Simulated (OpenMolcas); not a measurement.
**Run report: Tm³⁺, multiconfigurational calculation**

- system: Tm³⁺, among 8 point charges of −1.5 e at 2.57 Å, cube (Oh), whose field is part of the energies.
- method: state-averaged SS-CASPT2, IPEA shift 0.25, imaginary shift 0.1 hartree, closed shells 5s 5p correlated, active space 12 electrons in the shell 4f, basis ANO-RCC-VTZP, DKH2 scalar Hamiltonian, spin-orbit coupling by RASSI with atomic mean-field integrals (OpenMolcas)

## Results in brief

| quantity | value |
| --- | --- |
| outcome | converged; degenerate states are split by up to 474 cm⁻¹ |
| energy of the lowest spin-free term | −13561.84471 hartree |
| energy of the lowest spin-orbit level | −13561.87646 hartree |
| CASPT2 correlation energy | −1.0420 hartree |
| largest spread among components of a term | 474.2 cm⁻¹ |
| lowest reference weight | 0.881 |
| hardware | 1 thread of Arm Neoverse N1, 24 GiB of memory available, shared host |
| wall time | 40 s |

## Remarks

The components of ¹T1, which symmetry makes degenerate, are split by 474 cm⁻¹ in CASPT2, and those of 4 more by over 50 cm⁻¹. This is an artefact; the levels of such states rest on averages and are uncertain by about as much. Caveats: point charges have no covalency.

## The input
```
&GATEWAY
Coord
1

Tm 0.0 0.0 0.0
Basis=ANO-RCC-VTZP
Group=XYZ
NoMove
AngMom=0.0 0.0 0.0
AMFI
XField
4 Angstrom 0
1.483790 1.483790 1.483790 -1.500000
1.483790 1.483790 -1.483790 -1.500000
1.483790 -1.483790 1.483790 -1.500000
1.483790 -1.483790 -1.483790 -1.500000
&SEWARD
&RASSCF
FileOrb=start.orb
Symmetry=1
Spin=3
nActEl=12 0 0
Inactive=15 12
Ras2=0 7
CIRoot=21 21 1
SDav=21
CIMx=300
Iter=120 100
PrWF=0.3
OrbListing=Nothing
MaxOrb=0
>>> COPY $Project.JobIph JOB001
&RASSCF
FileOrb=start.orb
Symmetry=1
Spin=1
nActEl=12 0 0
Inactive=15 12
Ras2=0 7
CIRoot=28 28 1
SDav=28
CIMx=300
Iter=120 100
PrWF=0.3
OrbListing=Nothing
MaxOrb=0
CIOnly
>>> COPY $Project.JobIph JOB002
&RASSI
NrOfJobIphs=2 21 27
1 2 3 4 5 6 7 8 9 10 11 12 13 14 15 16 17 18 19 20 21
1 2 3 4 5 6 7 8 9 10 11 12 13 14 15 16 17 18 19 20 21 22 23 24 25 26 27
IphNames
JOB001
JOB002
EJob
SpinOrbit
DIPRint=1.0
SOCoupling=1000.0
Subsets=2
Property=9
'ANGMOM' 1 'ANGMOM' 2 'ANGMOM' 3 'MLTPL  1' 1 'MLTPL  1' 2 'MLTPL  1' 3
'AMFI' 1 'AMFI' 2 'AMFI' 3
SOProperty=3
'ANGMOM' 1 'ANGMOM' 2 'ANGMOM' 3
>>> COPY JOB001 $Project.JobIph
&CASPT2
Multistate=21 1 2 3 4 5 6 7 8 9 10 11 12 13 14 15 16 17 18 19 20 21
NoMult
Frozen=14 9
IPEA=0.25
Imaginary=0.1
MaxIter=60
WThr=0.0 0.3 0.05
PrWF=0.5
NoMix
>>> COPY JOB002 $Project.JobIph
&CASPT2
Multistate=27 1 2 3 4 5 6 7 8 9 10 11 12 13 14 15 16 17 18 19 20 21 22
23 24 25 26 27
NoMult
Frozen=14 9
IPEA=0.25
Imaginary=0.1
MaxIter=60
WThr=0.0 0.3 0.05
PrWF=0.5
NoMix
```

The file start.orb holds starting orbitals from an earlier step. A driver script formed the levels outside the program, from RASSI's spin-orbit matrix and the CASPT2 energies (for multi-state variants, the effective Hamiltonian), averaged over the components of each term or state. The log and the time are those of the CASPT2 step.

Command:
```bash
OMP_NUM_THREADS=1 MOLCAS_MEM=2252 MOLCAS_PROJECT=a pymolcas a.inp > a.log  # once for each step of the input, in one work folder
```

## The program's output (extracts)
```
--- CASPT2 ---
Orbital specifications:
      -----------------------

      Symmetry species                           1   2
                                                ag  au
      Frozen orbitals                           14   9
      Inactive orbitals                          1   3
      Active orbitals                            0   7
      Secondary orbitals                        36  34
      Deleted orbitals                           0   0
      Number of basis functions                 51  53
Type of calculation                        SS-CASPT2
      Fock operator                              state-specific
      IPEA shift                                 0.25
      Real shift                                 0.00
      Imaginary shift                            0.10
      The input orbitals will be transformed to quasi-canonical
Reference energy:      -13560.8026921225
      E2 (Non-variational):      -1.0418121889
      Shift correction:          -0.0002460242
      E2 (Variational):          -1.0420582131
      Total energy:          -13561.8447503356
      Residual norm:              0.0000001025
      Reference weight:           0.88487
      Contributions to the CASPT2 correlation energy
      Active & Virtual Only:         -0.5286083080
      One Inactive Excited:          -0.3430673332
      Two Inactive Excited:          -0.1701365478
Reference energy:      -13560.8026921225
      E2 (Non-variational):      -1.0417938098
      Shift correction:          -0.0002459705
      E2 (Variational):          -1.0420397803
      Total energy:          -13561.8447319028
      Residual norm:              0.0000001021
      Reference weight:           0.88488
      Contributions to the CASPT2 correlation energy
      Active & Virtual Only:         -0.5286036840
      One Inactive Excited:          -0.3430550883
      Two Inactive Excited:          -0.1701350374
::    CASPT2 Root  1     Total energy: -13561.84475034
::    CASPT2 Root  2     Total energy: -13561.84473190
::    CASPT2 Root  3     Total energy: -13561.84464722
::    CASPT2 Root  4     Total energy: -13561.84442103
::    CASPT2 Root  5     Total energy: -13561.84443875
::    CASPT2 Root  6     Total energy: -13561.84439632
::    CASPT2 Root  7     Total energy: -13561.84371408
::    CASPT2 Root  8     Total energy: -13561.84336857
::    CASPT2 Root  9     Total energy: -13561.84398487
::    CASPT2 Root 10     Total energy: -13561.84391113
::    CASPT2 Root 11     Total energy: -13561.84395237
::    CASPT2 Root 12     Total energy: -13561.81607677
::    CASPT2 Root 13     Total energy: -13561.81627504
::    CASPT2 Root 14     Total energy: -13561.81621469
::    CASPT2 Root 15     Total energy: -13561.81606634
::    CASPT2 Root 16     Total energy: -13561.81622207
::    CASPT2 Root 17     Total energy: -13561.81621667
::    CASPT2 Root 18     Total energy: -13561.81550476
::    CASPT2 Root 19     Total energy: -13561.70166316
::    CASPT2 Root 20     Total energy: -13561.70156815
::    CASPT2 Root 21     Total energy: -13561.70164453
--- CASPT2 ---
Orbital specifications:
      -----------------------

      Symmetry species                           1   2
                                                ag  au
      Frozen orbitals                           14   9
      Inactive orbitals                          1   3
      Active orbitals                            0   7
      Secondary orbitals                        36  34
      Deleted orbitals                           0   0
      Number of basis functions                 51  53
Type of calculation                        SS-CASPT2
      Fock operator                              state-specific
      IPEA shift                                 0.25
      Real shift                                 0.00
      Imaginary shift                            0.10
      The input orbitals will be transformed to quasi-canonical
Reference energy:      -13560.7616262566
      E2 (Non-variational):      -1.0394834943
      Shift correction:          -0.0002416605
      E2 (Variational):          -1.0397251547
      Total energy:          -13561.8013514114
      Residual norm:              0.0000002726
      Reference weight:           0.88589
      Contributions to the CASPT2 correlation energy
      Active & Virtual Only:         -0.5276230983
      One Inactive Excited:          -0.3417456321
      Two Inactive Excited:          -0.1701147639
Reference energy:      -13560.7611265727
      E2 (Non-variational):      -1.0433889873
      Shift correction:          -0.0002509211
      E2 (Variational):          -1.0436399084
      Total energy:          -13561.8047664811
      Residual norm:              0.0000002015
      Reference weight:           0.88461
      Contributions to the CASPT2 correlation energy
      Active & Virtual Only:         -0.5301316228
      One Inactive Excited:          -0.3431096196
      Two Inactive Excited:          -0.1701477449
::    CASPT2 Root  1     Total energy: -13561.80135141
::    CASPT2 Root  2     Total energy: -13561.80476648
::    CASPT2 Root  3     Total energy: -13561.80263964
::    CASPT2 Root  4     Total energy: -13561.80260572
::    CASPT2 Root  5     Total energy: -13561.80053100
::    CASPT2 Root  6     Total energy: -13561.80054840
::    CASPT2 Root  7     Total energy: -13561.80063845
::    CASPT2 Root  8     Total energy: -13561.80072724
::    CASPT2 Root  9     Total energy: -13561.80050858
::    CASPT2 Root 10     Total energy: -13561.73333839
::    CASPT2 Root 11     Total energy: -13561.73330472
::    CASPT2 Root 12     Total energy: -13561.73324944
::    CASPT2 Root 13     Total energy: -13561.73208329
::    CASPT2 Root 14     Total energy: -13561.73216877
::    CASPT2 Root 15     Total energy: -13561.70381957
::    CASPT2 Root 16     Total energy: -13561.70135919
::    CASPT2 Root 17     Total energy: -13561.70204060
::    CASPT2 Root 18     Total energy: -13561.70294679
::    CASPT2 Root 19     Total energy: -13561.70301639
::    CASPT2 Root 20     Total energy: -13561.70300024
::    CASPT2 Root 21     Total energy: -13561.70274001
::    CASPT2 Root 22     Total energy: -13561.70387467
::    CASPT2 Root 23     Total energy: -13561.69666423
::    CASPT2 Root 24     Total energy: -13561.69684723
::    CASPT2 Root 25     Total energy: -13561.69686254
::    CASPT2 Root 26     Total energy: -13561.70077967
::    CASPT2 Root 27     Total energy: -13561.70109716
```

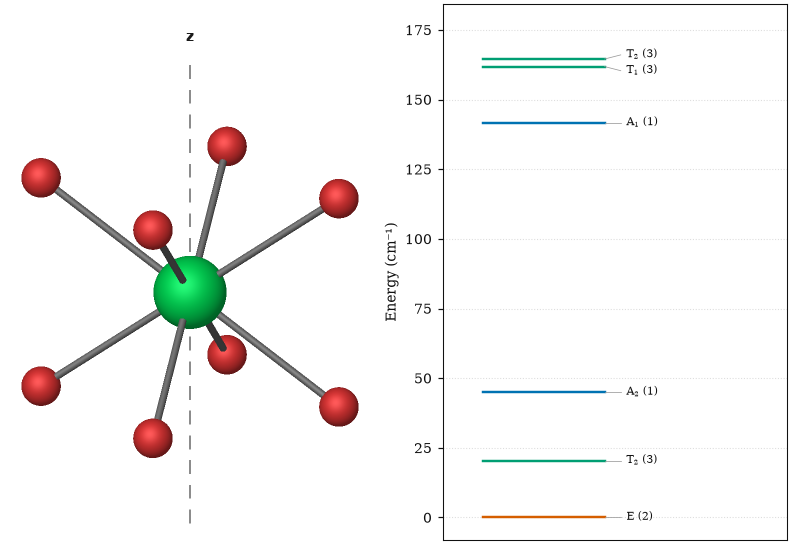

Fig. 1: Tm³⁺ (4f¹²) among 8 point charges of −1.5 e at 2.57 Å, arranged as: cube (Oh), with its levels. Labels give the representation in O, Td, D4 or D3 as the site allows (double group for half-integer spin) where it could be assigned and, in brackets, the degeneracy; spin-free states, where drawn, share the zero of the spin-orbit levels. The ground level is E, doubly degenerate, 99 % from states of spin multiplicity 3 (of the 28 states of multiplicity 1, 27 enter the spin-orbit step), effective J = 6.00, with |mJ| = 0 the largest share (44 %). Its principal g values are all close to zero. The next level lies at 20 cm⁻¹ (T₂). The lowest J multiplet spreads over 165 cm⁻¹.
